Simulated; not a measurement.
**BH (triplet): correlated methods under varied settings at distance B1–H2 = 1.327 Å**

Aim: run BH (triplet) at one geometry under a spread of methods and options, and see what each costs and gives.

The runs use an electronic-structure code, Gaussian basis; the settings change from run to run.

17 further runs of the same task are left out: 10 that didn't finish, 7 set aside as unsound or not needed.

**1. The geometry**

The geometry derives from a PBE0/def2-TZVP stationary point (not a proven minimum). One bond is set to the value named and the two fragments are kept rigid.

2 atoms, charge 0, spin multiplicity 3.

Atoms are counted from 1 here; the program's logs count them from 0.

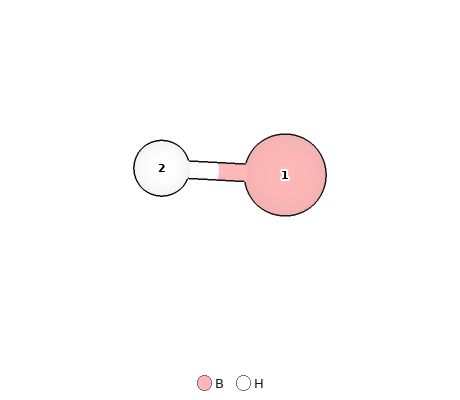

The geometry (boron pink, hydrogen white); atoms are numbered from 1 in the order of the file.

**2. MRCISD+Q(4,5)/def2-SVPD**

The input, in.yaml:

```yaml
crystal:
  periodic: [false, false, false]
  atoms:
    - {symbol: B, position_ang: [0.000000, 0.000000, 0.000000]}
    - {symbol: H, position_ang: [0.000000, 0.000000, 1.327000]}
basis:
  gaussian: {orbitals: def2-SVPD}
magnetization: {spin_polarized: false, initial_magnetization: 2}
correlation: {method: fic_mrcisd_q, electrons: outside_noble_gas, active_space: {window: {electrons: 4, orbitals: 5}}}
```

The run is started by

```
dft run in.yaml --threads 1 --pin off --events-out ev --progress --plain --max-ram 2393MiB
```

Output:

```text
Functional definition: HF
  name "HF"
  cite "Fock, Z. Phys. 61, 126 (1930) doi:10.1007/BF01340294"
  parent pbe
  exchange = exact_x
  correlation = 0
282 factors; integrals over basis functions are off by at most 6.6e-4 eV
mean field evaluation 1: about -681.2972 eV, gradient 6.9e0 eV
mean field evaluation 2: about -681.2973 eV, gradient 6.9e0 eV
mean field evaluation 4: about -682.4326 eV, gradient 1.5e0 eV
mean field evaluation 8: about -682.4922 eV, gradient 2.8e-4 eV
mean field evaluation 16: about -682.4922 eV, gradient 3.2e-6 eV
mean field -682.49222935 eV, -25.0811268188 hartree, gradient 9.0e-7 eV, S^2 2.000000; 2 other end points of the search recorded, 0 dependent functions left out
reference -682.49222935 eV, -25.0811268188 hartree; 4, 2 occupied and 24, 26 virtual orbitals, 282 factors
state -683.14800371 eV, -25.1052260819 hartree
contracted CI cycle   1: correlation 0.00000000 eV, 0.0000000000 hartree, residual 6.91e0 eV
contracted CI cycle   2: correlation -0.88124529 eV, -0.0323851670 hartree, residual 1.75e0 eV
contracted CI cycle   3: correlation -0.93430834 eV, -0.0343351981 hartree, residual 4.34e-1 eV
contracted CI cycle   4: correlation -0.93824698 eV, -0.0344799404 hartree, residual 1.53e-1 eV
contracted CI cycle   5: correlation -0.93866241 eV, -0.0344952074 hartree, residual 4.61e-2 eV
contracted CI cycle   6: correlation -0.93870405 eV, -0.0344967377 hartree, residual 1.51e-2 eV
contracted CI cycle   7: correlation -0.93870884 eV, -0.0344969137 hartree, residual 5.49e-3 eV
contracted CI cycle   8: correlation -0.93870945 eV, -0.0344969361 hartree, residual 1.96e-3 eV
contracted CI cycle   9: correlation -0.93870953 eV, -0.0344969391 hartree, residual 6.99e-4 eV
state -683.14800371 eV, -25.1052260819 hartree; corrected -684.10909207 eV, -25.1405454277 hartree
Total energy: -684.10909207 eV, -25.1405454277 hartree
```

Wall time 0.78 s (1 thread of Arm Neoverse N1, shared host).

From the report: 24 determinants; active occupations 1.97, 1.00, 1.00, 0.02, 0.01.

**3. CCSDT(Q) on ROHF/6-31G**

The input, in.yaml:

```yaml
crystal:
  periodic: [false, false, false]
  atoms:
    - {symbol: B, position_ang: [0.000000, 0.000000, 0.000000]}
    - {symbol: H, position_ang: [0.000000, 0.000000, 1.327000]}
basis:
  gaussian: {orbitals: 6-31G}
magnetization: {spin_polarized: false, initial_magnetization: 2}
correlation: {method: ccsdt_q, electrons: all}
output: {forces: true}
```

Launched as before.

Output:

```text
Functional definition: HF
  name "HF"
  cite "Fock, Z. Phys. 61, 126 (1930) doi:10.1007/BF01340294"
  parent pbe
  exchange = exact_x
  correlation = 0
237 factors; integrals over basis functions are off by at most 1.3e-7 eV
mean field evaluation 1: about -681.7515 eV, gradient 6.8e0 eV
mean field evaluation 2: about -681.7513 eV, gradient 6.8e0 eV
mean field evaluation 4: about -682.7595 eV, gradient 1.3e0 eV
mean field evaluation 8: about -682.8074 eV, gradient 1.2e-3 eV
mean field evaluation 16: about -682.2423 eV, gradient 6.2e0 eV
mean field evaluation 32: about -682.8073 eV, gradient 9.6e-2 eV
mean field -682.80739799 eV, -25.0927090527 hartree, gradient 6.6e-6 eV, S^2 2.000000; 2 other end points of the search recorded, 0 dependent functions left out
reference -682.80739799 eV, -25.0927090527 hartree; 4, 2 occupied and 7, 9 virtual orbitals, 237 factors
second order -0.67799487 eV of doubles, -0.00577984 eV of singles
cycle   1  -0.88238726 eV  change   -2.0e-1 eV  update   4.0e-2
cycle   2  -1.00879933 eV  change   -1.3e-1 eV  update   2.1e-2
cycle   3  -1.02966686 eV  change   -2.1e-2 eV  update   8.4e-3
cycle   4  -1.03287225 eV  change   -3.2e-3 eV  update   2.8e-3
cycle   5  -1.03170730 eV  change    1.2e-3 eV  update   7.9e-4
cycle   6  -1.03235454 eV  change   -6.5e-4 eV  update   2.9e-4
cycle   7  -1.03221844 eV  change    1.4e-4 eV  update   1.1e-4
cycle   8  -1.03220119 eV  change    1.7e-5 eV  update   3.3e-5
cycle   9  -1.03223033 eV  change   -2.9e-5 eV  update   8.4e-6
cycle  10  -1.03222146 eV  change    8.9e-6 eV  update   1.8e-6
cycle  11  -1.03222169 eV  change   -2.2e-7 eV  update   4.7e-7
perturbative correction -0.00015677 eV, -0.0000057610 hartree
the calculation of the forces begins
Total energy: -683.83977644 eV, -25.1306482611 hartree
Atom 0 at     0.000000     0.000000     0.000000 Å, force     0.000000     0.000000     1.946518 eV/Å
Atom 1 at     0.000000     0.000000     1.327000 Å, force     0.000000     0.000000    -1.946518 eV/Å
Dipole moment:    -0.000000    -0.000000     0.008796 e Å
```

Run time: 4.9 s. Hardware: 1 thread of Arm Neoverse N1, shared host.

From the report: correlation -1.0324 eV; T1 0.014; largest double amplitude 0.07.

**4. NEVPT2(4,4)/def2-SVP**

The input, in.yaml:

```yaml
crystal:
  periodic: [false, false, false]
  atoms:
    - {symbol: B, position_ang: [0.000000, 0.000000, 0.000000]}
    - {symbol: H, position_ang: [0.000000, 0.000000, 1.327000]}
basis:
  gaussian: {orbitals: def2-SVP}
magnetization: {spin_polarized: false, initial_magnetization: 2}
correlation: {method: sc_nevpt2, electrons: all, active_space: {window: {electrons: 4, orbitals: 4}, states: [{multiplicity: 3, weights: [1, 1]}, {multiplicity: 5, weights: [1]}]}}
output: {forces: true}
```

Same command.

Output (excerpt; [...] marks lines left out):

```text
Functional definition: HF
  name "HF"
  cite "Fock, Z. Phys. 61, 126 (1930) doi:10.1007/BF01340294"
  parent pbe
[...]
309 factors; integrals over basis functions are off by at most 2.1e-7 eV
[...]
mean field -682.47757765 eV, -25.0805883788 hartree, gradient 2.4e-6 eV, S^2 2.000000; 2 other end points of the search recorded, 0 dependent functions left out
reference -682.47757765 eV, -25.0805883788 hartree; 4, 2 occupied and 15, 17 virtual orbitals, 309 factors
state -682.48665737 eV, -25.0809220524 hartree
state -682.48665737 eV, -25.0809220524 hartree
state -682.48665737 eV, -25.0809220524 hartree; corrected -683.62168611 eV, -25.1226335891 hartree
state -682.48665737 eV, -25.0809220524 hartree; corrected -683.62168611 eV, -25.1226335891 hartree
state -677.27619207 eV, -24.8894409843 hartree
state -677.27619207 eV, -24.8894409843 hartree; corrected -677.94158892 eV, -24.9138938676 hartree
[...]
Total energy: -681.72832038 eV, -25.0530536819 hartree
Atom 0 at     0.000000     0.000000     0.000000 Å, force    -0.000000     0.000000     0.829235 eV/Å
Atom 1 at     0.000000     0.000000     1.327000 Å, force     0.000000    -0.000000    -0.829235 eV/Å
Dipole moment:     0.000000    -0.000000     0.209144 e Å
```

Run time: 0.3 s. Hardware: 1 thread of Arm Neoverse N1, shared host.

From the report: 8 determinants; active occupations (of the averaged states) 1.66, 1.00, 0.67, 0.67.

**5. BCCD(T) on UHF/def2-mTZVP**

The input, in.yaml:

```yaml
crystal:
  periodic: [false, false, false]
  atoms:
    - {symbol: B, position_ang: [0.000000, 0.000000, 0.000000]}
    - {symbol: H, position_ang: [0.000000, 0.000000, 1.327000]}
basis:
  gaussian: {orbitals: def2-mTZVP}
magnetization: {spin_polarized: true, initial_magnetization: 2}
correlation: {method: bccd_t, electrons: all}
```

Launched as before.

Output (excerpt; [...] marks lines left out):

```text
Functional definition: HF
  name "HF"
  cite "Fock, Z. Phys. 61, 126 (1930) doi:10.1007/BF01340294"
  parent pbe
[...]
210 factors; integrals over basis functions are off by at most 1.1e-3 eV
[...]
mean field -683.15165097 eV, -25.1053601162 hartree, gradient 1.1e-6 eV, S^2 2.001799; 3 other end points of the search recorded, 0 dependent functions left out
determinant -683.15165097 eV, -25.1053601162 hartree, with singles and doubles -684.90058673 eV, -25.1696323202 hartree
determinant -680.05247302 eV, -24.9914674274 hartree, with singles and doubles -681.64157887 eV, -25.0498659901 hartree
reference -683.15165097 eV, -25.1053601162 hartree; 4, 2 occupied and 18, 20 virtual orbitals, 210 factors
second order -1.37430218 eV of doubles, -0.00000000 eV of singles
cycle   1  -1.75594725 eV  change   -1.8e-1 eV  update   1.8e-2
[...]
cycle   9  -1.77755119 eV  change    1.1e-6 eV  update   4.9e-6
perturbative correction -0.02901020 eV, -0.0010661053 hartree
Total energy: -684.95821235 eV, -25.1717500227 hartree
```

It took 0.66 s on 1 thread of Arm Neoverse N1, shared host.

From the report: ⟨S²⟩ of the determinant 2.002 (pure triplet: 2.00); correlation -1.8066 eV; largest double amplitude 0.05.

**6. MP2 on ROHF/STO-3G**

The input, in.yaml:

```yaml
crystal:
  periodic: [false, false, false]
  atoms:
    - {symbol: B, position_ang: [0.000000, 0.000000, 0.000000]}
    - {symbol: H, position_ang: [0.000000, 0.000000, 1.327000]}
basis:
  gaussian: {orbitals: STO-3G}
magnetization: {spin_polarized: false, initial_magnetization: 2}
correlation: {method: mp2, electrons: outside_noble_gas}
scf: {lower_state_search: off}
output: {forces: true}
```

Same command.

Output (excerpt; [...] marks lines left out):

```text
Functional definition: HF
  name "HF"
  cite "Fock, Z. Phys. 61, 126 (1930) doi:10.1007/BF01340294"
  parent pbe
[...]
71 factors; integrals over basis functions are off by at most 1.5e-5 eV
[...]
mean field -673.10600337 eV, -24.7361893762 hartree, gradient 9.0e-7 eV, S^2 2.000000; 0 other end points of the search recorded, 0 dependent functions left out
1 core orbitals not correlated: weight in the atoms' cores, before any rotation towards them, 1.000 or more for the frozen orbitals, at most 0.000 for the correlated occupied ones
reference -673.10600337 eV, -24.7361893762 hartree; 3, 1 occupied and 2, 4 virtual orbitals, 71 factors
second order -0.41611132 eV of doubles, -0.00016681 eV of singles
[...]
Total energy: -673.52228150 eV, -24.7514873155 hartree
Atom 0 at     0.000000     0.000000     0.000000 Å, force     0.000000     0.000000     3.717578 eV/Å
Atom 1 at     0.000000     0.000000     1.327000 Å, force    -0.000000    -0.000000    -3.717578 eV/Å
Dipole moment:    -0.000000    -0.000000    -0.110220 e Å
Checks for a lower state left out: starts, cluster_reference, orbital_swaps, neighbouring_geometries, increment
```

It took 0.06 s on 1 thread of Arm Neoverse N1, shared host.

**7. MP2 on ROHF/def2-mTZVP**

The input, in.yaml:

```yaml
crystal:
  periodic: [false, false, false]
  atoms:
    - {symbol: B, position_ang: [0.000000, 0.000000, 0.000000]}
    - {symbol: H, position_ang: [0.000000, 0.000000, 1.327000]}
basis:
  gaussian: {orbitals: def2-mTZVP, fitting: {mean_field: def2-universal-jkfit}, point_charges: [{charge: 1.00, position_ang: [2.559, 0.687, 0.727]}]}
magnetization: {spin_polarized: false, initial_magnetization: 2}
correlation: {method: mp2, electrons: all}
```

Launched as before.

Output:

```text
Functional definition: HF
  name "HF"
  cite "Fock, Z. Phys. 61, 126 (1930) doi:10.1007/BF01340294"
  parent pbe
  exchange = exact_x
  correlation = 0
93 factors; integrals over basis functions are off by at most 6.8e-1 eV
mean field evaluation 1: about -682.3319 eV, gradient 7.4e0 eV
mean field evaluation 2: about -683.4151 eV, gradient 3.7e0 eV
mean field evaluation 4: about -683.7411 eV, gradient 4.3e-1 eV
mean field evaluation 8: about -683.3581 eV, gradient 2.0e0 eV
mean field evaluation 16: about -683.0136 eV, gradient 3.9e-5 eV
mean field -683.74334597 eV, -25.1271045066 hartree, gradient 1.3e-6 eV, S^2 2.000000; 5 other end points of the search recorded, 0 dependent functions left out
mean field evaluation 32: about -683.7693 eV, gradient 7.6e-2 eV
reference -683.74334597 eV, -25.1271045066 hartree; 4, 2 occupied and 18, 20 virtual orbitals, 93 factors
second order -1.38696651 eV of doubles, -0.01757454 eV of singles
Total energy: -685.14788703 eV, -25.1787204384 hartree
```

Wall time 0.18 s (1 thread of Arm Neoverse N1, shared host).

**8. CCSDT(Q)/B on ROHF/def2-SVP**

The input, in.yaml:

```yaml
crystal:
  periodic: [false, false, false]
  atoms:
    - {symbol: B, position_ang: [0.000000, 0.000000, 0.000000]}
    - {symbol: H, position_ang: [0.000000, 0.000000, 1.327000]}
basis:
  gaussian: {orbitals: def2-SVP}
magnetization: {spin_polarized: false, initial_magnetization: 2}
correlation: {method: ccsdt_q_b, electrons: all, diis_vectors: 2}
```

Same command.

Output (excerpt; [...] marks lines left out):

```text
Functional definition: HF
  name "HF"
  cite "Fock, Z. Phys. 61, 126 (1930) doi:10.1007/BF01340294"
  parent pbe
[...]
309 factors; integrals over basis functions are off by at most 2.1e-7 eV
[...]
mean field -682.47757765 eV, -25.0805883788 hartree, gradient 2.4e-6 eV, S^2 2.000000; 2 other end points of the search recorded, 0 dependent functions left out
reference -682.47757765 eV, -25.0805883788 hartree; 4, 2 occupied and 15, 17 virtual orbitals, 309 factors
second order -1.14630119 eV of doubles, -0.02244941 eV of singles
cycle   1  -1.43104598 eV  change   -2.6e-1 eV  update   4.3e-2
[...]
cycle  16  -1.60225283 eV  change   -3.3e-7 eV  update   2.4e-7
perturbative correction -0.00028546 eV, -0.0000104905 hartree
Total energy: -684.08011594 eV, -25.1394805747 hartree
```

It took 2.3 s on 1 thread of Arm Neoverse N1, shared host.

From the report: correlation -1.6025 eV; T1 0.020; largest double amplitude 0.06.

**9. CISDT/cc-pVDZ**

The input, in.yaml:

```yaml
crystal:
  periodic: [false, false, false]
  atoms:
    - {symbol: B, position_ang: [0.000000, 0.000000, 0.000000]}
    - {symbol: H, position_ang: [0.000000, 0.000000, 1.327000]}
basis:
  gaussian: {orbitals: cc-pVDZ}
magnetization: {spin_polarized: false, initial_magnetization: 2}
correlation: {active_space: {ras: {orbitals: [2, 2, 15], electrons: 6, max_holes: 3, max_particles: 3}, fixed_orbitals: true}}
```

Launched as before.

Output:

```text
Functional definition: HF
  name "HF"
  cite "Fock, Z. Phys. 61, 126 (1930) doi:10.1007/BF01340294"
  parent pbe
  exchange = exact_x
  correlation = 0
177 factors; integrals over basis functions are off by at most 1.1e-3 eV
mean field evaluation 1: about -681.9561 eV, gradient 6.9e0 eV
mean field evaluation 2: about -681.9563 eV, gradient 6.9e0 eV
mean field evaluation 4: about -683.0322 eV, gradient 1.5e0 eV
mean field evaluation 8: about -683.0942 eV, gradient 4.5e-4 eV
mean field evaluation 16: about -683.0942 eV, gradient 1.0e-4 eV
mean field -683.09421885 eV, -25.1032495247 hartree, gradient 1.8e-6 eV, S^2 2.000000; 2 other end points of the search recorded, 0 dependent functions left out
reference -683.09421885 eV, -25.1032495247 hartree; 4, 2 occupied and 15, 17 virtual orbitals, 177 factors
state -684.74511173 eV, -25.1639187193 hartree
Total energy: -684.74511173 eV, -25.1639187193 hartree
```

Wall time 0.99 s (1 thread of Arm Neoverse N1, shared host).

From the report: 21,826 determinants.

**10. CCSDT(Q) on ROHF/def2-mTZVP**

The input, in.yaml:

```yaml
crystal:
  periodic: [false, false, false]
  atoms:
    - {symbol: B, position_ang: [0.000000, 0.000000, 0.000000]}
    - {symbol: H, position_ang: [0.000000, 0.000000, 1.327000]}
basis:
  gaussian: {orbitals: def2-mTZVP}
magnetization: {spin_polarized: false, initial_magnetization: 2}
correlation: {method: ccsdt_q, electrons: all}
scf: {lower_state_search: full}
output: {forces: true}
```

Same command.

Output (excerpt; [...] marks lines left out):

```text
Functional definition: HF
  name "HF"
  cite "Fock, Z. Phys. 61, 126 (1930) doi:10.1007/BF01340294"
  parent pbe
[...]
349 factors; integrals over basis functions are off by at most 2.4e-7 eV
[...]
mean field -683.12502870 eV, -25.1043817661 hartree, gradient 5.7e-6 eV, S^2 2.000000; 6 other end points of the search recorded, 0 dependent functions left out
[...]
reference -683.12502870 eV, -25.1043817661 hartree; 4, 2 occupied and 18, 20 virtual orbitals, 349 factors
second order -1.37832867 eV of doubles, -0.02000394 eV of singles
cycle   1  -1.65821013 eV  change   -2.6e-1 eV  update   4.4e-2
[...]
cycle  13  -1.84327430 eV  change    1.2e-7 eV  update   2.4e-7
perturbative correction -0.00019836 eV, -0.0000072894 hartree
[...]
Total energy: -684.96850135 eV, -25.1721281364 hartree
Atom 0 at     0.000000     0.000000     0.000000 Å, force     0.000000     0.000000     2.167402 eV/Å
Atom 1 at     0.000000     0.000000     1.327000 Å, force    -0.000000    -0.000000    -2.167402 eV/Å
Dipole moment:    -0.000000    -0.000000     0.049073 e Å
```

Run time: 13 s. Hardware: 1 thread of Arm Neoverse N1, shared host.

From the report: correlation -1.8435 eV; T1 0.021; largest double amplitude 0.05.

**11. The runs in one table**

| level | correlated | functions | energy (eV) | time |
| --- | --- | --- | --- | --- |
| MRCISD+Q(4,5)/def2-SVPD | outside noble gas | 28 | -684.1091 | 0.78 s |
| CCSDT(Q) on ROHF/6-31G | all | 11 | -683.8398 | 4.9 s |
| NEVPT2(4,4)/def2-SVP (mean of several states) | all | 19 | -681.7283 | 0.3 s |
| BCCD(T) on UHF/def2-mTZVP | all | 22 | -684.9582 | 0.66 s |
| MP2 on ROHF/STO-3G | outside noble gas | 6 | -673.5223 | 0.06 s |
| MP2 on ROHF/def2-mTZVP (beside a point charge) | all | 22 | -685.1479 | 0.18 s |
| CCSDT(Q)/B on ROHF/def2-SVP | all | 19 | -684.0801 | 2.3 s |
| CISDT/cc-pVDZ | all | 19 | -684.7451 | 0.99 s |
| CCSDT(Q) on ROHF/def2-mTZVP | all | 22 | -684.9685 | 13 s |

**12. What came out**

| quantity | value |
| --- | --- |
| runs | 9 |
| quickest | MP2 on ROHF/STO-3G, 0.06 s |
| slowest | CCSDT(Q) on ROHF/def2-mTZVP, 13 s |

What this shows: Total energies in different bases, with other cores or another treatment of relativity can't be set against each other. CCSDT(Q) on ROHF/def2-mTZVP took 217 times as long as MP2 on ROHF/STO-3G; the jobs differ in more than the method.
